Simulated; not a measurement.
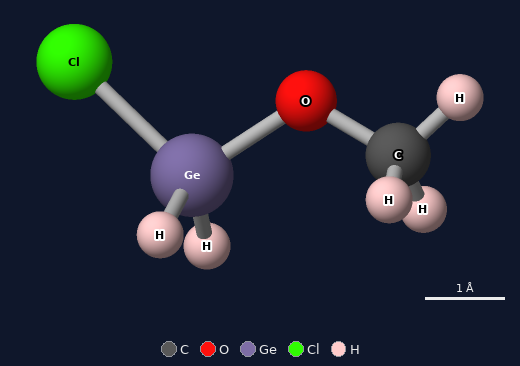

Fig. 1: The starting structure (ball-and-stick view, seen at a tilt). Sticks mark near contacts. Bond lengths as drawn: Cl–Ge 2.13 Å, C–H 1.09 to 1.10 Å, C–O 1.41 Å, Ge–H 1.54 Å and Ge–O 1.77 Å.

Run report: CH5ClGeO, molecular dynamics (part 1 of 2)

The run: molecular dynamics of CH5ClGeO. Method and program: RKS revPBE/6-31G*.

The geometry comes from this level: PBE0-D4/def2-TZVP. Figures and captions count atoms from 1; the log counts them from 0 in places.

The input
```yaml
crystal:
  periodic: [false, false, false]
  atoms:
    - {symbol: C, position_ang: [-0.741300, 0.631849, 1.031230]}
    - {symbol: O, position_ang: [-0.458000, -0.587413, 0.382009]}
    - {symbol: Ge, position_ang: [0.703019, -0.557931, -0.951242]}
    - {symbol: Cl, position_ang: [0.842713, -2.591071, -1.585911]}
    - {symbol: H, position_ang: [-1.466302, 0.426463, 1.821159]}
    - {symbol: H, position_ang: [0.151246, 1.072584, 1.494528]}
    - {symbol: H, position_ang: [-1.180746, 1.372618, 0.350303]}
    - {symbol: H, position_ang: [2.080047, -0.099812, -0.445574]}
    - {symbol: H, position_ang: [0.157724, 0.286413, -2.113601]}
basis:
  gaussian: {orbitals: "6-31G*"}
hamiltonian: {xc: {name: revPBE}}
md: {timestep: 2 fs, n_steps: 30, ensemble: nve, temperature: 700, initial_velocities: maxwell_boltzmann, seed: 729}
```

Machine: 4 threads of AMD EPYC, 23 GiB of memory available, shared host.

Launched with:
```bash
dft run in.yaml --threads 4 --pin off --events-out ev --progress --plain --max-ram 10444MiB
```

The program's output
```
Functional definition: revPBE
  name "revPBE"
  cite "Zhang & Yang, Phys. Rev. Lett. 80, 890 (1998) doi:10.1103/PhysRevLett.80.890"
  cite "Perdew, Burke & Ernzerhof, Phys. Rev. Lett. 77, 3865 (1996) doi:10.1103/PhysRevLett.77.3865"
  parameter kappa = 1.245
  parameter beta = 0.06672455060314922
  exchange = pbe_x(kappa = kappa, mu = beta*pi^2/3)
  correlation = pbe_c(beta = beta)
1116 factors; their error is unknown
mean field evaluation 1: about -72185.9369 eV, gradient 5.5e1 eV
mean field evaluation 2: about -72154.3548 eV, gradient 1.4e2 eV
mean field evaluation 4: about -72191.4868 eV, gradient 9.6e0 eV
mean field evaluation 8: about -72191.6508 eV, gradient 1.6e-1 eV
mean field evaluation 16: about -72191.6083 eV, gradient 5.4e-5 eV
mean field -72191.60829334 eV, -2652.9926715506 hartree, gradient 5.4e-5 eV, S^2 0.000000; 0 other end points of the search recorded, 0 dependent functions left out
the calculation of the forces begins
reference -72191.60833631 eV, -2652.9926731299 hartree; 34, 34 occupied and 60, 60 virtual orbitals, 1116 factors
md step     0: t =     0.00 fs  T =   700.0 K  F+E_penalty+E_count = -72191.60829334 eV  E_kin = 0.633374 eV  conserved = -72190.97491934 eV  (25 SCF iters)
these checks for a lower state are left out or cut short: starts, cluster_reference, orbital_swaps, neighbouring_geometries, increment
1116 factors; their error is unknown
mean field -72191.55340581 eV, -2652.9906544710 hartree, gradient 1.8e-5 eV, S^2 0.000000; 0 other end points of the search recorded, 0 dependent functions left out
the calculation of the forces begins
reference -72191.55344889 eV, -2652.9906560542 hartree; 34, 34 occupied and 60, 60 virtual orbitals, 1116 factors
md step     1: t =     2.00 fs  T =   648.7 K  F+E_penalty+E_count = -72191.55340581 eV  E_kin = 0.586919 eV  conserved = -72190.96648701 eV  (29 SCF iters)
[... from here on the SCF iterations and repeated set-up lines of each step are left out, up to the last step ...]
md step     2: t =     4.00 fs  T =   492.2 K  F+E_penalty+E_count = -72191.39446612 eV  E_kin = 0.445315 eV  conserved = -72190.94915146 eV  (29 SCF iters)
md step     3: t =     6.00 fs  T =   459.5 K  F+E_penalty+E_count = -72191.37238406 eV  E_kin = 0.415745 eV  conserved = -72190.95663902 eV  (30 SCF iters)
md step     4: t =     8.00 fs  T =   499.9 K  F+E_penalty+E_count = -72191.40789712 eV  E_kin = 0.452295 eV  conserved = -72190.95560225 eV  (29 SCF iters)
md step     5: t =    10.00 fs  T =   578.7 K  F+E_penalty+E_count = -72191.49179866 eV  E_kin = 0.523603 eV  conserved = -72190.96819529 eV  (29 SCF iters)
md step     6: t =    12.00 fs  T =   548.7 K  F+E_penalty+E_count = -72191.46602048 eV  E_kin = 0.496475 eV  conserved = -72190.96954553 eV  (29 SCF iters)
md step     7: t =    14.00 fs  T =   400.2 K  F+E_penalty+E_count = -72191.31279685 eV  E_kin = 0.362142 eV  conserved = -72190.95065518 eV  (30 SCF iters)
md step     8: t =    16.00 fs  T =   357.2 K  F+E_penalty+E_count = -72191.28154168 eV  E_kin = 0.323181 eV  conserved = -72190.95836023 eV  (29 SCF iters)
md step     9: t =    18.00 fs  T =   350.3 K  F+E_penalty+E_count = -72191.27954187 eV  E_kin = 0.316924 eV  conserved = -72190.96261780 eV  (29 SCF iters)
md step    10: t =    20.00 fs  T =   354.1 K  F+E_penalty+E_count = -72191.27108914 eV  E_kin = 0.320358 eV  conserved = -72190.95073135 eV  (29 SCF iters)
md step    11: t =    22.00 fs  T =   421.5 K  F+E_penalty+E_count = -72191.35254769 eV  E_kin = 0.381390 eV  conserved = -72190.97115778 eV  (29 SCF iters)
md step    12: t =    24.00 fs  T =   371.0 K  F+E_penalty+E_count = -72191.29607434 eV  E_kin = 0.335673 eV  conserved = -72190.96040134 eV  (28 SCF iters)
md step    13: t =    26.00 fs  T =   293.2 K  F+E_penalty+E_count = -72191.22033896 eV  E_kin = 0.265329 eV  conserved = -72190.95501022 eV  (29 SCF iters)
md step    14: t =    28.00 fs  T =   267.7 K  F+E_penalty+E_count = -72191.20479123 eV  E_kin = 0.242197 eV  conserved = -72190.96259404 eV  (28 SCF iters)
md step    15: t =    30.00 fs  T =   265.9 K  F+E_penalty+E_count = -72191.18595140 eV  E_kin = 0.240583 eV  conserved = -72190.94536832 eV  (29 SCF iters)
md step    16: t =    32.00 fs  T =   403.8 K  F+E_penalty+E_count = -72191.33560117 eV  E_kin = 0.365355 eV  conserved = -72190.97024666 eV  (28 SCF iters)
md step    17: t =    34.00 fs  T =   445.4 K  F+E_penalty+E_count = -72191.37464931 eV  E_kin = 0.403021 eV  conserved = -72190.97162847 eV  (28 SCF iters)
md step    18: t =    36.00 fs  T =   330.1 K  F+E_penalty+E_count = -72191.25146228 eV  E_kin = 0.298656 eV  conserved = -72190.95280585 eV  (29 SCF iters)
md step    19: t =    38.00 fs  T =   288.1 K  F+E_penalty+E_count = -72191.21927943 eV  E_kin = 0.260685 eV  conserved = -72190.95859492 eV  (29 SCF iters)
md step    20: t =    40.00 fs  T =   284.8 K  F+E_penalty+E_count = -72191.21666993 eV  E_kin = 0.257673 eV  conserved = -72190.95899684 eV  (29 SCF iters)
md step    21: t =    42.00 fs  T =   338.5 K  F+E_penalty+E_count = -72191.26130644 eV  E_kin = 0.306276 eV  conserved = -72190.95503032 eV  (29 SCF iters)
md step    22: t =    44.00 fs  T =   429.3 K  F+E_penalty+E_count = -72191.36196732 eV  E_kin = 0.388462 eV  conserved = -72190.97350488 eV  (29 SCF iters)
md step    23: t =    46.00 fs  T =   386.8 K  F+E_penalty+E_count = -72191.30505728 eV  E_kin = 0.350014 eV  conserved = -72190.95504357 eV  (30 SCF iters)
md step    24: t =    48.00 fs  T =   386.4 K  F+E_penalty+E_count = -72191.30748469 eV  E_kin = 0.349596 eV  conserved = -72190.95788832 eV  (28 SCF iters)
md step    25: t =    50.00 fs  T =   406.1 K  F+E_penalty+E_count = -72191.33719421 eV  E_kin = 0.367432 eV  conserved = -72190.96976184 eV  (29 SCF iters)
md step    26: t =    52.00 fs  T =   366.1 K  F+E_penalty+E_count = -72191.27718436 eV  E_kin = 0.331279 eV  conserved = -72190.94590492 eV  (29 SCF iters)
md step    27: t =    54.00 fs  T =   449.6 K  F+E_penalty+E_count = -72191.37433367 eV  E_kin = 0.406839 eV  conserved = -72190.96749456 eV  (29 SCF iters)
md step    28: t =    56.00 fs  T =   484.5 K  F+E_penalty+E_count = -72191.40490150 eV  E_kin = 0.438425 eV  conserved = -72190.96647661 eV  (28 SCF iters)
md step    29: t =    58.00 fs  T =   431.4 K  F+E_penalty+E_count = -72191.34748089 eV  E_kin = 0.390309 eV  conserved = -72190.95717191 eV  (27 SCF iters)
these checks for a lower state are left out or cut short: starts, cluster_reference, orbital_swaps, neighbouring_geometries, increment
1116 factors; their error is unknown
mean field -72191.32523134 eV, -2652.9822692140 hartree, gradient 1.6e-5 eV, S^2 0.000000; 0 other end points of the search recorded, 0 dependent functions left out
the calculation of the forces begins
reference -72191.32527514 eV, -2652.9822708237 hartree; 34, 34 occupied and 60, 60 virtual orbitals, 1116 factors
1116 factors; their error is unknown
mean field evaluation 256: about -72191.3687 eV, gradient 2.1e-1 eV
mean field -72191.32523134 eV, -2652.9822692140 hartree, gradient 1.6e-5 eV, S^2 0.000000; 1 other end points of the search recorded, 0 dependent functions left out
the calculation of the forces begins
reference -72191.32527514 eV, -2652.9822708237 hartree; 34, 34 occupied and 60, 60 virtual orbitals, 1116 factors
md step    30: t =    60.00 fs  T =   398.7 K  F+E_penalty+E_count = -72191.32523134 eV  E_kin = 0.360767 eV  conserved = -72190.96446478 eV  (26 SCF iters)
```

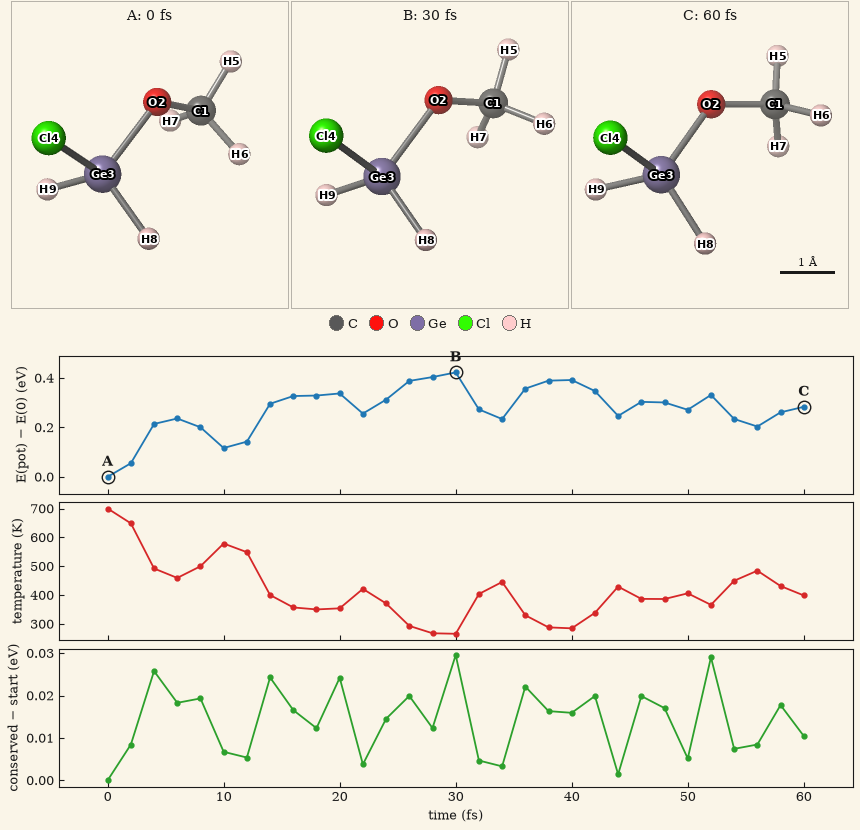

Fig. 2: Frames of the molecular dynamics (ball-and-stick, seen at a tilt) above the curves, on which the letters mark them. The trajectory kept here has 31 frames over 60 fs. The temperature starts at 700 K, ranges from 266 to 700 K and averages 381 K over the second half. The potential energy ends 0.283 eV above its first value. The conserved quantity stays within 0.03 eV. After an unweighted best fit of the last frame on the first, the root-mean-square displacement is 0.50 Å.

```
Total energy: -72191.32527514 eV, -2652.9822708237 hartree
Atom 0 at    -0.690175     0.493888     1.292884 Å, force     0.996064     1.857025     0.849308 eV/Å
Atom 1 at    -0.575122    -0.374463     0.225224 Å, force    -0.701665    -1.226491    -0.997380 eV/Å
Atom 2 at     0.694884    -0.555720    -1.001657 Å, force     0.535163     0.594517     0.215729 eV/Å
Atom 3 at     0.884578    -2.625989    -1.519440 Å, force     0.167926    -0.859435     0.177287 eV/Å
Atom 4 at    -1.763507     0.588514     1.555372 Å, force     0.212465    -0.690692     0.572890 eV/Å
Atom 5 at     0.046328     0.208936     2.117276 Å, force    -1.149104     0.258729    -0.239360 eV/Å
Atom 6 at    -0.468101     1.570650     1.028721 Å, force     0.309438    -0.429463    -0.022045 eV/Å
Atom 7 at     2.060116     0.071377    -0.596144 Å, force     0.069934    -0.113907     0.210409 eV/Å
Atom 8 at     0.230711    -0.048569    -2.332853 Å, force    -0.440221     0.609716    -0.766837 eV/Å
Dipole moment:     0.087041     0.546421     0.170961 e Å
```

Trajectory as extended XYZ (Å, eV, eV/Å), 23 of the 31 frames kept, from step=0 to step=30
```
9
Properties=species:S:1:pos:R:3:forces:R:3 step=0 time_fs=0.0 energy=-72191.60829 temperature=700.0
C    -0.7413    0.6318    1.0312    0.0188   0.3430   0.0689
O    -0.4580   -0.5874    0.3820   -0.5231  -0.8132   0.3888
Ge    0.7030   -0.5579   -0.9512    0.3296   0.4237  -0.2812
Cl    0.8427   -2.5911   -1.5859    0.0649  -0.6615  -0.2292
H    -1.4663    0.4265    1.8212   -0.2736  -0.0872   0.2959
H     0.1512    1.0726    1.4945    0.3050   0.2068   0.2081
H    -1.1807    1.3726    0.3503   -0.1846   0.3164  -0.2117
H     2.0800   -0.0998   -0.4456    0.3574   0.0906   0.0763
H     0.1577    0.2864   -2.1136   -0.0945   0.1814  -0.3160
9
Properties=species:S:1:pos:R:3:forces:R:3 step=1 time_fs=2.0 energy=-72191.55341 temperature=648.7
C    -0.7540    0.6401    1.0509    0.1462   0.5111  -0.0526
O    -0.4556   -0.5847    0.3795   -0.7285  -0.3135   0.6201
Ge    0.7015   -0.5527   -0.9546    0.4760   0.6295  -0.7981
Cl    0.8464   -2.6058   -1.5869    0.0121  -0.3698  -0.1577
H    -1.4532    0.3839    1.8836   -0.2101   0.3170  -0.6820
H     0.1335    1.0529    1.5818    0.1041   0.0714  -0.2487
H    -1.1262    1.4279    0.3086   -0.0647  -0.6207   1.0088
H     2.0907   -0.1288   -0.3978    0.1056   0.0565  -0.0954
H     0.1875    0.3220   -2.1866    0.1594  -0.2815   0.4056
9
Properties=species:S:1:pos:R:3:forces:R:3 step=3 time_fs=6.0 energy=-72191.37238 temperature=459.5
C    -0.7760    0.6606    1.0905    1.5517  -0.7241   0.4359
O    -0.4563   -0.5804    0.3794   -0.9036   0.4031   0.7391
Ge    0.6995   -0.5412   -0.9627    0.9732   0.3871  -0.7767
Cl    0.8538   -2.6363   -1.5893   -0.0798   0.1570  -0.0348
H    -1.4552    0.3442    1.9127   -0.6771   0.5047  -0.8490
H     0.1003    1.0171    1.7115   -0.0707  -0.0464  -0.7096
H    -1.0319    1.4590    0.3552   -0.6519  -0.1615   0.7180
H     2.1132   -0.1817   -0.3204   -0.3372   0.0197  -0.4051
H     0.2688    0.3513   -2.2701    0.1954  -0.5396   0.8821
9
Properties=species:S:1:pos:R:3:forces:R:3 step=4 time_fs=8.0 energy=-72191.40790 temperature=499.9
C    -0.7807    0.6688    1.1120    1.9462  -1.9781   0.5685
O    -0.4599   -0.5772    0.3820   -0.8651   0.6125   0.6007
Ge    0.6992   -0.5351   -0.9674    1.0477  -0.0961  -0.2990
Cl    0.8573   -2.6514   -1.5906   -0.1193   0.3871   0.0192
H    -1.4880    0.3542    1.8730   -1.0439   0.2423  -0.1569
H     0.0782    0.9964    1.7364    0.3017   0.0489  -0.3129
H    -1.0147    1.4523    0.4324   -0.9915   1.0503  -0.5764
H     2.1080   -0.2071   -0.3026   -0.3031   0.0564  -0.4210
H     0.3216    0.3352   -2.2623    0.0274  -0.3233   0.5779
9
Properties=species:S:1:pos:R:3:forces:R:3 step=5 time_fs=10.0 energy=-72191.49180 temperature=578.7
C    -0.7791    0.6707    1.1353    0.9865  -1.8285  -0.2435
O    -0.4656   -0.5725    0.3861   -0.7979   0.7973   0.4374
Ge    0.6994   -0.5290   -0.9723    0.9874  -0.7947   0.4324
Cl    0.8608   -2.6661   -1.5919   -0.1566   0.5957   0.0711
H    -1.5609    0.3736    1.8273   -0.6637   0.1124   0.0883
H     0.0676    0.9776    1.7494    0.5976   0.1290   0.2181
H    -1.0355    1.4859    0.4876   -0.6394   0.7561  -0.6048
H     2.0913   -0.2302   -0.3009   -0.0865   0.1177  -0.3190
H     0.3756    0.3068   -2.2323   -0.2275   0.1149  -0.0799
9
Properties=species:S:1:pos:R:3:forces:R:3 step=7 time_fs=14.0 energy=-72191.31280 temperature=400.2
C    -0.7718    0.6609    1.1770   -1.3138   0.3061  -1.0387
O    -0.4825   -0.5570    0.3970   -0.5315   0.9463   0.0567
Ge    0.7014   -0.5185   -0.9810    0.4424  -1.7881   1.2991
Cl    0.8671   -2.6933   -1.5941   -0.2214   0.9488   0.1662
H    -1.7376    0.4267    1.7383    1.3218   0.0123   0.0026
H     0.1022    0.9516    1.8046   -0.4833  -0.1472   0.0601
H    -1.1175    1.5872    0.5590    0.8286  -1.1788   0.3646
H     2.0603   -0.2604   -0.3271    0.4899   0.2335   0.0319
H     0.4481    0.2812   -2.2097   -0.5328   0.6669  -0.9424
```

Timing: the run behind this (9 atoms in its input) took 22 s on 4 threads of AMD EPYC 7B13. The machine was shared, and the program was a development build.
